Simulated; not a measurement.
# EuSn3: which magnetic order is lowest, part 2 of 2

Wanted: the moments of EuSn3 and the energy of each order that was tried.

Plane-wave spin-polarised DFT; first run at PBE with U = 6 eV on Eu f; each input names its own settings.

So far, largest site moment (μB): step 2 (start 1: ferro +) 6.92; step 3 (start 2: antiferro q=(1/2,1/2,1/2) +−) 6.93.

In doubt: couplings from runs with rigid moments are approximate, which bears on exchange couplings and what follows from them.

### 4. Start 3: antiferro q=(0,0,1/2) +−

Level of this step: PBE with U = 6 eV on Eu f; plane-wave spin-polarised DFT, collinear, default PAW files, self-consistent single point.

A self-consistent run from these starting moments shows which magnetic state they lead to.

This order needs a doubled cell of 8 atoms.

This run holds the same structure in another cell (a 9.529 → 4.764 Å, b 6.738 → 4.764 Å, c 6.738 → 9.529 Å, α 60.0 → 90.0°, β 45.0 → 90.0°, γ 45.0 → 90.0°).

input.yaml

```yaml
crystal:
  lattice:
    - [4.7644144033, 0.0, 0.0]
    - [0.0, 4.7644144033, 0.0]
    - [0.0, 0.0, 9.5288288066]
  atoms:
    - { symbol: Eu, position: [0.0, 0.0, 0.0], spin: 7.0 }
    - { symbol: Eu, position: [0.0, 0.0, 0.5], spin: -7.0 }
    - { symbol: Sn, position: [0.0, 0.5, 0.25] }
    - { symbol: Sn, position: [0.0, 0.5, 0.75] }
    - { symbol: Sn, position: [0.5, 0.5, 0.0] }
    - { symbol: Sn, position: [0.5, 0.5, 0.5] }
    - { symbol: Sn, position: [0.5, 0.0, 0.25] }
    - { symbol: Sn, position: [0.5, 0.0, 0.75] }
magnetization:
  spin_polarized: true
kpoints:
  mp_grid: { grid: [8, 8, 4] }
hamiltonian:
  xc: pbe
  hubbard: { sites: [{ species: Eu, l: f, u_eff: 6.0 }] }
scf:
  occupations: { method: fermi_dirac, width: 0.15 }
  lower_state_search: "off"
checkpoint:
  write: ground.run
  compress: false
  write_wavefunctions: false
  write_every: 100000
```

Command:

```bash
$ dft run input.yaml --threads 2 --pin off --max-ram 5120MiB --backend cpu --events-out ev --progress --plain --runs-dir out
```

Numbers of over 12 decimals in the logs are rounded to 6 here.

What it wrote:

```text
[...]
Crystal: 8 atoms, lattice volume = 216.301 Å³
Basis set: ecut = 420 eV, 4207 PW (Γ)
Bands: 80, of which v1, the nominal top of the filled ones, is band 59 counted from 1 (58 counted from 0)
Symmetry: 16 space group operations
[...]
k-points: 45 of 256
[...]
Starting moments: Σ|m| = 14 μB on 2 of 8 sites
[...]
k-point 1 ↑: bands = [... 55 lower, 9.9941, 10.8549, 11.5093, 12.2168, 12.2168, 12.9175, 13.2657, 13.2657, ... 19 higher]
  k-point 2 ↑: bands = [... 55 lower, 10.4618, 10.7549, 11.5421, 11.9288, 12.4634, 12.4634, 12.7344, 12.7344, ... 19 higher]
  k-point 44 ↓: bands = [... 55 lower, 9.7501, 9.8687, 9.8726, 9.8726, 14.4961, 14.6506, 14.6506, 14.9979, ... 19 higher]
Occupation matrices written to <dir>
[key lines of the parts left out:]
SCF converged after 19 iterations (16 of them on 80 bands)
Magnetization: 0.0000 μB (59.0000 up, 59.0000 down)
Free energy (F): -53681.513545 eV
Fermi energy:    11.846097 eV
```

The job ended after 2 min (2 threads of Arm Neoverse N1, shared host; peak memory 1.4 GiB).

Site moment by atom:

```
atom  site moment (μB)
 Eu1              6.94
 Eu2             -6.94
 Sn3              0.00
 Sn4              0.00
 Sn5              0.00
 Sn6              0.00
 Sn7              0.00
 Sn8              0.00
```

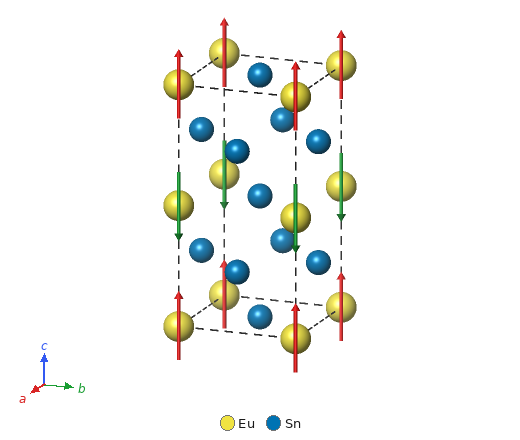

Site moment as arrows, the longest 6.94 μB. Up and down stand for the sign. Arrows give size and sign along the axis of quantisation, drawn up and down the page. The two directions have two colours. Some periodic images of atoms are drawn too.

The run ends antiferromagnetic, with moments up to 6.94 μB, 3.61 meV an atom below the first run in free energy.

### 5. Start 4: antiferro q=(0,1/2,1/2) +−

The cell is doubled to 8 atoms to hold this order.

This run holds the same structure in another cell (b 4.764 → 9.529 Å, c 9.529 → 6.738 Å, α 90.0 → 45.0°).

input.yaml, the sections that differ from step 4:

```yaml
crystal:
  lattice:
    - [4.7644144033, 0.0, 0.0]
    - [0.0, 9.5288288066, 0.0]
    - [0.0, 4.7644144033, 4.7644144033]
  atoms:
    - { symbol: Eu, position: [0.0, 0.0, 0.0], spin: 7.0 }
    - { symbol: Eu, position: [0.0, 0.5, 0.0], spin: -7.0 }
    - { symbol: Sn, position: [0.0, 0.0, 0.5] }
    - { symbol: Sn, position: [0.0, 0.5, 0.5] }
    - { symbol: Sn, position: [0.5, 0.25, 0.0] }
    - { symbol: Sn, position: [0.5, 0.75, 0.0] }
    - { symbol: Sn, position: [0.5, 0.75, 0.5] }
    - { symbol: Sn, position: [0.5, 0.25, 0.5] }
kpoints:
  mp_grid: { grid: [8, 4, 8] }
# magnetization, hamiltonian, scf, checkpoint: as in step 4
```

What it wrote:

```text
[...]
Crystal: 8 atoms, lattice volume = 216.301 Å³
Basis set: ecut = 420 eV, 4199 PW (Γ)
Bands: 80, of which v1, the nominal top of the filled ones, is band 59 counted from 1 (58 counted from 0)
Symmetry: 16 space group operations
[...]
k-points: 45 of 256
[...]
Starting moments: Σ|m| = 14 μB on 2 of 8 sites
[...]
k-point 1 ↑: bands = [... 55 lower, 10.5418, 11.0472, 11.0757, 12.4681, 12.5659, 12.8944, 12.9538, 13.2523, ... 19 higher]
  k-point 2 ↑: bands = [... 55 lower, 10.6063, 10.7008, 11.3982, 11.7329, 11.8910, 12.5972, 12.6168, 13.0716, ... 19 higher]
  k-point 44 ↓: bands = [... 55 lower, 9.7605, 9.9544, 10.8716, 11.0138, 12.9110, 13.1464, 13.9168, 14.2762, ... 19 higher]
Occupation matrices written to <dir>
[key lines of the parts left out:]
SCF converged after 20 iterations (17 of them on 80 bands)
Magnetization: 0.0000 μB (59.0000 up, 59.0000 down)
Free energy (F): -53681.507700 eV
Fermi energy:    11.849014 eV
```

The job ended after 2.4 min (2 threads; peak memory 1.5 GiB; 4.8 min of CPU time).

The run ends antiferromagnetic, with moments up to 6.94 μB, 2.88 meV an atom below the first run in free energy.

### 6. Ranking

Lowest of the starts tried; no proof of the ground state. Ranking, by row:

```
                 typed order        final state  order kept  energy over the lowest (meV an atom)  energy (meV a magnetic atom)  largest moment (μB)  net moment (μB a cell)  atoms
    antiferro q=(0,0,1/2) +-  antiferromagnetic         yes                                     0                             0                6.943                       0      8
  antiferro q=(0,1/2,1/2) +-  antiferromagnetic         yes                                 0.731                         2.922                6.942                       0      8
antiferro q=(1/2,1/2,1/2) +-  antiferromagnetic         yes                                 2.409                         9.638                6.933                       0      8
                     ferro +      ferromagnetic         yes                                 3.611                         14.44                6.919                   7.031      4
```

### 7. Check by the couplings

Couplings from a run on the lowest state (rigid moments), the nearest shells, then any above a tenth of the largest J:

```
 pair  distance (Å)  mean J (meV)  range within the shell (meV)
Eu–Eu          4.76       -0.0197                         0.070
Eu–Eu          6.74        -0.516                         0.025
Eu–Eu          8.25        -0.171                             0
Eu–Eu          9.53       -0.0178                             0
```

With E = −Σ J e·e over ordered pairs, summed pair by pair out to 10.65 Å, the orders cost (meV a magnetic atom):

```
                 typed order  self-consistent  from the couplings
    antiferro q=(0,0,1/2) +-              0.0                 0.0
  antiferro q=(0,1/2,1/2) +-              2.9                 2.7
antiferro q=(1/2,1/2,1/2) +-              9.6                 7.9
                     ferro +             14.4                11.7
```

### 8. Summary of results

```
lowest state found                : antiferromagnetic (typed antiferro q=(0,0,1/2) +−)
largest site moment in that state : 6.94 μB
net moment a cell in that state   : 0 μB
next state                        : antiferromagnetic, 2.92 meV a magnetic atom higher
```

What this shows: Of the runs that finished, the antiferromagnetic state from the start «antiferro q=(0,0,1/2) +−» lies lowest, with moments up to 6.94 μB, 2.9 meV a magnetic atom below the next, another antiferromagnetic state. The moments on Eu change by no more than 1 % between the orders, so they keep their size. The couplings rank the orders as the self-consistent runs do; the largest miss is 2.77 meV, on an order at 14.4 meV.

What this leaves open: Only free energies at a smearing of 0.15 eV are compared; with states at the Fermi level the differences shift at zero width. Only 4 distinct end states were reached, which is no proof of the ground state: further patterns and wavevectors are not in the ranking. The cell is a computed entry of a database, at its computed volume; whether it is the phase that this substance takes at low temperature was not checked, so the results belong to this structure alone. The program's own search for lower states was off in the run that this rests on. The 4f shell is half filled, so it carries no orbital moment to first order.

[Logs and program files are shortened in this print: banners, set-up blocks, solver, clock and traceback lines can be left out without a mark of their own.]

[Logs are printed without paths, hosts, clocks, repeated set-up lines and the standing remarks that a program may print on its own settings, such as how far it seeks lower states.]

[Hosts, paths, dates, database ids (printed as entryN), source tags and the programs' standing remarks are cut or masked in the printed files.]

[Where a cell is said to come from a database of computed structures, the database is the Materials Project.]
